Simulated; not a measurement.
## Formation energy and levels of the substitutional impurity Al_Si in SiC (P6_3mc)

Wanted: the transition levels of a substitutional impurity in SiC (P6_3mc), from a cell of 108 host atoms with 1 Si taken out and 1 Al put in.

Main program and level: unnamed code; place-levels on r2SCAN runs: charge-transition levels and formation energies with image-charge correction and potential alignment at the atomic sites; PAW set soft_1.

**Measured values to reproduce.**

“Charge spill-out and work function of few-layer graphene on SiC(0001)” (2018, arxiv:1806.04908) quotes from earlier work for SiC, 6H (bulk crystal, literature): band gap (indirect gap, experimental literature value) 3.03 eV [Literature value cited in passing in the theory part; temperature and measurement method …].

Most raw output is cut from this account.

## (1) Set-up

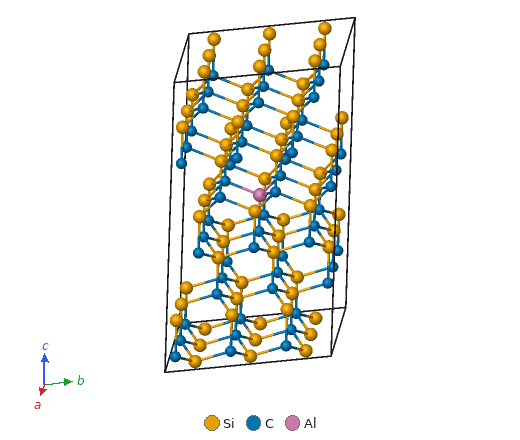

Start, viewed slightly off an axis; silicon orange, carbon blue, aluminium pink. Some periodic images of atoms are drawn too.

The cell holds 108 atoms: 53 Si, 54 C and 1 Al. Cell: a = 9.236 Å, b = 9.236 Å, c = 15.108 Å, α = 90.0°, β = 90.0°, γ = 120.0°. It derives from SiC (space group P6_3mc). Nearest the centre at fractional (0.667, 0.667, 0.500): Al101 at 0.00 Å, C71 at 1.89 Å, C107 at 1.89 Å, C59 at 1.89 Å, C104 at 1.89 Å, Si77 at 3.08 Å, Si53 at 3.08 Å, Si5 at 3.08 Å.

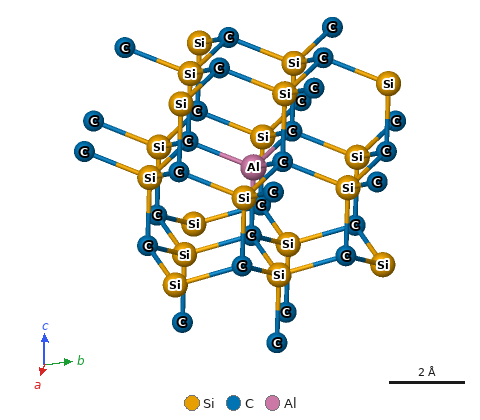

The atoms within 5 Å of the centre.

The host's dielectric constants go in as inputs: (7.09, 7.09, 7.35) for the electrons alone, (10.43, 10.43, 10.95) with the ions, computed on the host (DFPT, PBEsol, on the r2SCAN cell), and a cell off the functional's own equilibrium shifts the ionic part.

The cell's shortest repeat is 9.2 Å.

## (2) The runs of each charge state

Levels follow from differences of total energies between charge states, each relaxed by itself.

Each atom starts 0.05 Å or so off its site in a random direction: a symmetric start keeps its symmetry, and would miss off-centre moves and Jahn–Teller distortions. Forces are taken at one point at (¼, ¼, ¼). The cell holds 1 electron more than the neutral one, with a uniform background that keeps it neutral on the whole.

The sampling was tested on the host first: at the k-points planned (1x1x1 shifted 0.25 0.25 0.25) its energy lies -0.041 eV an atom from the dense-mesh value, a large miss, so this sampling is coarse for the host.

One state's input; the others differ in charge, spin, start and seed, and in occupations where the table says so.

Input file qm1.relax/input.yaml:

```yaml
crystal:
  lattice:
    - [3.07866498, 0.0, 0.0]
    - [-1.53933249, 2.66620208, 0.0]
    - [0.0, 0.0, 15.1078644]
  atoms:
    - { symbol: Si, position: [0.33333333, 0.66666667, 0.8329854] }
    - { symbol: Si, position: [0.66666667, 0.33333333, 0.3329854] }
    - { symbol: Si, position: [0.66666667, 0.33333333, 0.66650102] }
    - { symbol: Si, position: [0.33333333, 0.66666667, 0.16650102] }
    - { symbol: Si, position: [0.0, 0.0, 0.49972248] }
    - { symbol: Si, position: [0.0, 0.0, 0.99972248] }
    - { symbol: C, position: [0.0, 0.0, 0.87436694] }
    - { symbol: C, position: [0.0, 0.0, 0.37436694] }
    - { symbol: C, position: [0.33333333, 0.66666667, 0.70799668] }
    - { symbol: C, position: [0.66666667, 0.33333333, 0.20799668] }
    - { symbol: C, position: [0.66666667, 0.33333333, 0.54152848] }
    - { symbol: C, position: [0.33333333, 0.66666667, 0.04152848] }
  supercell: [3, 3, 1]
  defects: [{ substitution: { at: 100, symbol: Al } }]
total_charge: -1
basis:
  ecutwfc: 500
  xc_grid: 2
hamiltonian:
  xc: r2scan
  pseudopotentials: { kind: paw, paw: { folder: soft_1 } }
kpoints:
  mp_grid: { grid: [1, 1, 1], shift: [0.25, 0.25, 0.25] }
scf:
  occupations: { method: fixed }
  max_iter: 100
output:
  forces: true
  charged_corrections:
    epsilon: [7.09, 7.09, 7.35]
    static_epsilon: [10.43, 10.43, 10.95]
relax:
  f_tol: 0.02
  max_steps: 80
  random_displacement: { amplitude: 0.05, seed: 4907 }
checkpoint:
  write: "../qm1.relax.run"
  compress: false
  write_wavefunctions: true
  write_every: 100000
```

Launch:

```console
> dft run input.yaml --threads 4 --pin off --max-ram 15073MiB --backend cpu --events-out ev --progress --plain --runs-dir out
```

The relaxed structure is kept and the sampling changed to a 2×2×2 shifted mesh.

The run of this state that the levels use, under r2SCAN:

Input file qm1.point/input.yaml:

```yaml
crystal:
  checkpoint: "../qm1.relax.run"
  host: checkpoint
total_charge: -1
basis:
  ecutwfc: 500
  xc_grid: 2
hamiltonian:
  xc: r2scan
  pseudopotentials: { kind: paw, paw: { folder: soft_1 } }
kpoints:
  mp_grid: { grid: [2, 2, 2], shift: [0.5, 0.5, 0.5] }
scf:
  occupations: { method: fermi_dirac, width: 0.01 }
  max_iter: 100
output:
  forces: true
  eigenvalues: true
  charged_corrections:
    epsilon: [7.09, 7.09, 7.35]
    static_epsilon: [10.43, 10.43, 10.95]
    defect_position: [0.666667, 0.666667, 0.499722]
  eigenstates: { localisation: true }
  populations: true
  band_densities: [{ bands: [v1, v1] }, { bands: [c1, c1] }]
  write_density: true
  write_potential: true
  volumetric_format: npy
checkpoint:
  read: "../qm1.relax.run"
  write: "../qm1.point.run"
  compress: false
  write_wavefunctions: false
  write_every: 100000
```

Relaxations under r2SCAN at one point at (¼, ¼, ¼); times on 4 threads of Arm Neoverse V1, shared host:

```csv
charge,moment (μB),occupations,outcome,steps,largest displacement against the far atoms (Å),time
−1,0,fixed,converged,5,0.09,2.9 min
0,1,fixed,converged,7,0.12,10 min
+1,0,fixed,converged,6,0.13,3.6 min
+1,2,fixed,converged,7,0.12,9.5 min
```

Single points under r2SCAN at a 2×2×2 shifted mesh; times on 4 threads of Arm Neoverse V1, shared host:

```csv
charge,moment (μB),occupations,outcome,time
−1,0,fermi-dirac,converged,3.5 min
0,1,fermi-dirac,converged,9.4 min
+1,0,fermi-dirac,converged,4.1 min
+1,2,fermi-dirac,converged,8.9 min
```

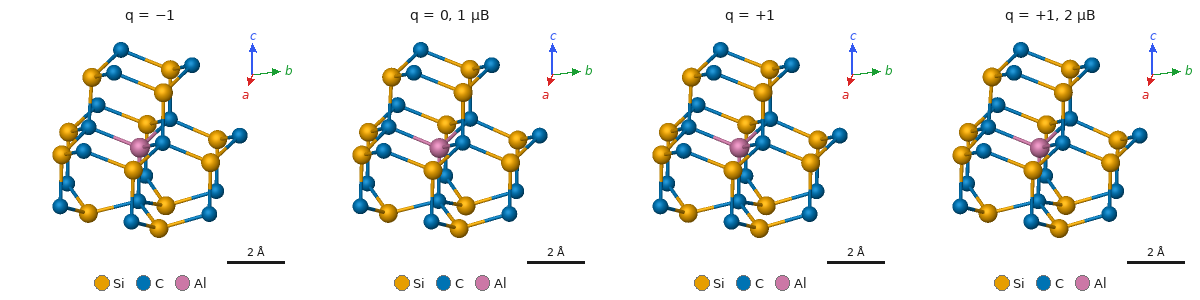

The structures near the centre after relaxation with r2SCAN, by charge.

Distances (Å) from Al101 to the nearest atoms after relaxation with r2SCAN:

```csv
charge,moment (μB),1.,2.,3.,4.,5.,6.
−1,0,C 1.96,C 1.97,C 1.97,C 1.98,Si 3.07,Si 3.07
0,1,C 1.96,C 1.97,C 1.97,C 2.01,Si 3.05,Si 3.06
+1,0,C 1.95,C 1.96,C 1.99,C 2.00,Si 3.06,Si 3.06
+1,2,C 1.96,C 1.98,C 1.98,C 2.01,Si 3.06,Si 3.07
```

## (3) place-levels, r2SCAN

A charged cell interacts with its images and the background, and its potential has another zero than the host's. place-levels removes the first by a point-charge model, screened by the static dielectric constant since the ions have relaxed around the charge, and the second by comparing potentials at atoms far from the defect.

The host is a run of the defect-free crystal in the same cutoffs, grids and k-points, so that basis and sampling errors cancel in part in the differences. The host is run in a cell of 12 atoms on a matching mesh. Its band edges are searched through the zone by a band path, so the gap is smaller than, or equal to, that on the mesh. Chemical potentials are energies per atom of Si (diamond) and Al (fcc), run with the same functional and cutoff.

Input file levels.point.yaml:

```yaml
host:
  run: host.point.run
states: [qm1.point.run, q0_M1.point.run, qp1.point.run, qp1_M2.point.run]
geometry_from:
  qm1.point.run: qm1.relax.run
  q0_M1.point.run: q0_M1.relax.run
  qp1.point.run: qp1.relax.run
  qp1_M2.point.run: qp1_M2.relax.run
  host.point.run: host.relax.run
chemical_potentials:
  Si:
    energy: -639.06578
    dataset: <sha256 of the dataset>
  Al:
    energy: -540.418346
    dataset: <sha256 of the dataset>
epsilon: [7.09, 7.09, 7.35]
static_epsilon: [10.43, 10.43, 10.95]
vertical:
  - { from: qm1.point.run, to: qm1.point_neutral.run }
  - { from: qp1.point.run, to: qp1.point_neutral.run }
  - { from: qp1_M2.point.run, to: qp1_M2.point_neutral.run }
```

Launch:

```console
> dft place-levels levels.point.yaml -- --threads 4 --pin off --max-ram 15073MiB
```

Run time: 0.64 s. Hardware: 4 threads of Arm Neoverse V1, shared host.

Levels between the charges placed, in eV above the valence top:

```csv
,gap (eV),(+1/0),(0/−1)
r2SCAN,2.37,-0.03,0.08
```

Corrections by state:

```csv
charge,moment (μB),image terms and alignment (eV),band filling (eV),ε used,"over the lowest of its charge, as the program ranks them, band filling apart (eV)"
+1,0.0,0.007,-0.159,"principal values (10.43, 10.43, 10.95)",0.000
0,1.0,0.000,-,-,0.000
−1,0.0,0.181,-,"principal values (10.43, 10.43, 10.95)",0.000
+1,2.0,0.018,-,"principal values (10.43, 10.43, 10.95)",0.058
```

The charged structures listed were also run neutral, and place-levels reads from each pair, by the potential or the spins, how wide the charge is by which they differ; that can be the carrier of either run.

```csv
charge,rms radius (Å),spread where it is widest against the cell (Å),wide from (Å),reading
+1,6.5,2.89,1.39,wide
−1,5.0,2.62,1.39,wide
```

The neutral runs of these pairs need not share the spin of the lowest neutral state, and very wide values only mean spread over the cell.

From the program's caveats on the states, each cut to its opening words:

- charge +1: it parts from the run at its places by a charge that spreads by about 2.9 Å along one vector (1.4 Å or more is wide), by its potential at epsilon [7.09, 7.09, [...]
- charge +1: a band-filling correction moves a carrier to the host's band edge, which changes its energy by -0.159 eV
- charge +1: its alignment with the host at atomic sites is doubtful: the mean over the far sites moves by +0.0905 eV from their farther parts to their nearer, more than [...]
- charge +1: the host's ions (past the first shell or, of a walk that freed a part, those that it held) aren't shown at rest: they stand up to 0.025 Å off their sites, 0.25 [...]
- charge +1: its sublattices stand up to 0.0166 Å off the host's, which by the two runs' forces adds about +0.03 eV to its energy against the host's, and moves the band [...]
- charge 0 (1 μB): its moments are held at its close (magnetization.spin_locking), by a field of 0.029 eV a Bohr magneton, and its energy and levels are of the state that this [...]
- charge 0 (1 μB), +1 (2 μB): flagged: stability check not made
- charge −1: how wide its charge is, is not read beside other atoms or cores, and a band state would take no correction
- charge +1 (2 μB): it parts from the run at its places by a charge that spreads by about 5.3 Å along one vector (2.6 Å or more is wide), by its potential at epsilon [7.09, 7.09, [...]
- charge +1 (2 μB): its alignment with the host at atomic sites is doubtful: the mean over the far sites moves by +0.1029 eV from their farther parts to their nearer, more than [...]
- charge +1 (2 μB): the host's ions (past the first shell or, of a walk that freed a part, those that it held) aren't shown at rest: they stand up to 0.020 Å off their sites, 0.35 [...]
- charge +1 (2 μB): its moments are held at its close (magnetization.spin_locking), by a field of 0.067 eV a Bohr magneton, and its energy and levels are of the state that this [...]

Chemical potentials of the elements' reference phases, run alike. Formation energy by charge state (elemental references; gap 2.37 eV):

```csv
charge,at valence top (eV),at conduction bottom (eV),correction included (eV)
+1,1.87,4.23,-0.15
0,1.83,1.83,0.00
−1,1.91,-0.46,0.18
```

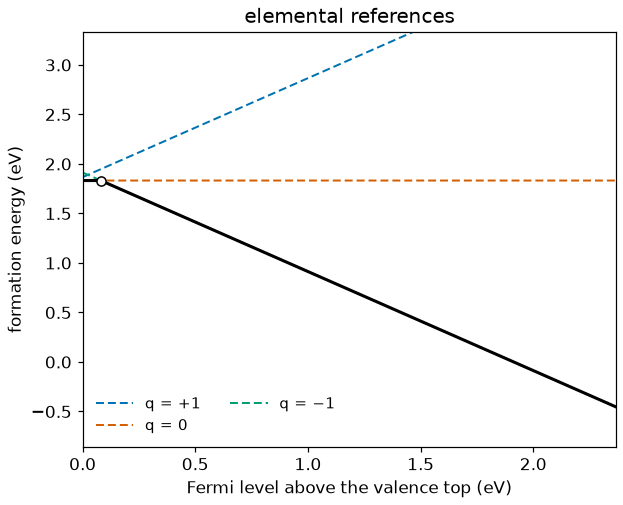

Formation energy against Fermi level; the thick line follows the lowest charge state and circles mark the transition levels.

Charge transition levels, in eV, zero at the valence-band top of the host:

```csv
,conduction bottom,valence top
Al_Si,2.37,0.00
```

```csv
,level,energy (eV)
Al_Si,(+1/0),-0.03
Al_Si,(0/−1),0.08
```

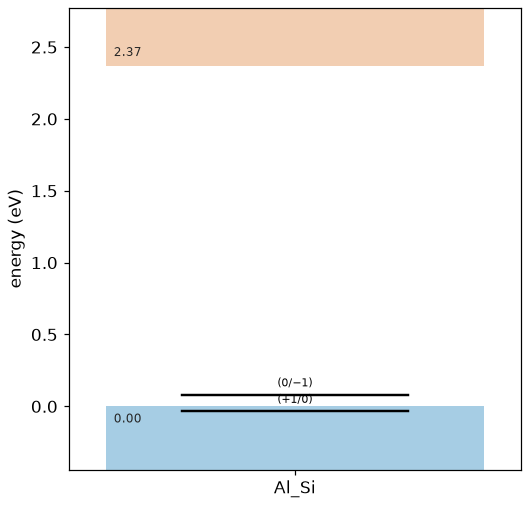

Charge transition levels. Shaded: valence and conduction bands.

## (4) The same at the relaxations' own k-points

The relaxations' own energies give the levels at their sampling, for comparison.

Input file levels.relax_mesh.yaml:

```yaml
host:
  run: host.relax.run
states: [qm1.relax.run, q0_M1.relax.run, qp1.relax.run, qp1_M2.relax.run]
chemical_potentials:
  Si:
    energy: -639.06578
    dataset: <sha256 of the dataset>
  Al:
    energy: -540.418346
    dataset: <sha256 of the dataset>
```

Launch:

```console
> dft place-levels levels.relax_mesh.yaml -- --threads 4 --pin off --max-ram 15073MiB
```

Elapsed: 0.19 s, on 4 threads.

Levels between neighbouring charges, in eV above the valence top:

```csv
,gap (eV),(+1/0),(0/−1)
"one point at (¼, ¼, ¼)",2.38,0.00,0.01
a 2×2×2 shifted mesh,2.37,-0.03,0.08
```

Going from one point at (¼, ¼, ¼) to a 2×2×2 shifted mesh moves the levels that carry no band-filling term by up to 0.07 eV and formation energies against the elements by up to 0.11 eV; band-filling terms, which differ between samplings, are in these energies.

## (5) Results

```yaml
gap_of_the_host: 2.37 eV (r2SCAN)
level_plus_1_over_0: 0.03 eV below the valence top (-0.19 eV above the valence top without the band-filling term)
level_0_minus_1: 0.08 eV above the valence top
lowest_of_the_charges_placed_just_above_the_valence_top_0p02_ev: 0
lowest_of_the_charges_placed_just_below_the_conduction_bottom_0p02_ev: −1
lowest_formation_energy_at_mid_gap_of_the_charges_run_elemental_references: 0.73 eV
```

Of the charges placed (−1, 0 and +1), the lowest changes at 0.08 eV (0/−1) above the valence top, in a gap of 2.37 eV. (0/−1) lies nearer to a band edge than the share of the finite-size correction in it (0.18 eV), and that correction holds for a localised charge alone. (0/−1) lies 0.08 eV from a band edge, less than the doubt on such levels. Charges below −1 were not placed, so these runs say nothing of levels that involve them. States placed: +1 at 0 μB and 2 μB; 0 at 1 μB; −1 at 0 μB. Other spin states or structures, where not listed, weren't placed. The program finds carriers beyond a band edge of the host and adds a band-filling term at charge +1 (-0.16 eV); steps to such a charge show no bound level, and a defect level inside a band would be read the same way. Al is taken at its element; compounds, which aren't counted here, bound the chemical potentials and would shift these formation energies. Going from one point at (¼, ¼, ¼) to a 2×2×2 shifted mesh moves the levels that carry no band-filling term by up to 0.07 eV and formation energies against the elements by up to 0.11 eV; band-filling terms, which differ between samplings, are in these energies. The program doubts the alignment of potentials for at least one state, a sign that the cell is small. What this leaves open: r2SCAN makes the gap too small and tends to spread out bound carriers; force components of up to 0.39 eV/Å remain in a run at the final settings.

Calculation against experiment:

| quantity | measured | r2SCAN |
| --- | --- | --- |
| band gap (least gap of the host) (eV) | 3.03 | 2.37 (-0.66 eV) |

Measured values from arxiv:1806.04908 (2018).

**Verdict.** The band gap is off by -0.66 eV: a clear miss. Local and semilocal functionals usually give gaps below the measured ones. Zero-point and thermal motion shift the measured gap.

[Logs are printed without paths, hosts, clocks, repeated set-up lines and the standing remarks that a program may print on its own settings, such as how far it seeks lower states.]

[Hosts, paths, dates, database ids (printed as entryN), source tags and the programs' standing remarks are cut or masked in the printed files.]

[Where a table of states has a column of steps, it counts the stored structures, which are thinned; the runs took as many ionic steps or more.]

[A defect's name tells the site on which it was built; relaxed atoms can leave that site.]

[For some hosts the program warned that the k-mesh of the response run may be too coarse for force constants and the static dielectric constant; such warnings are not shown here.]
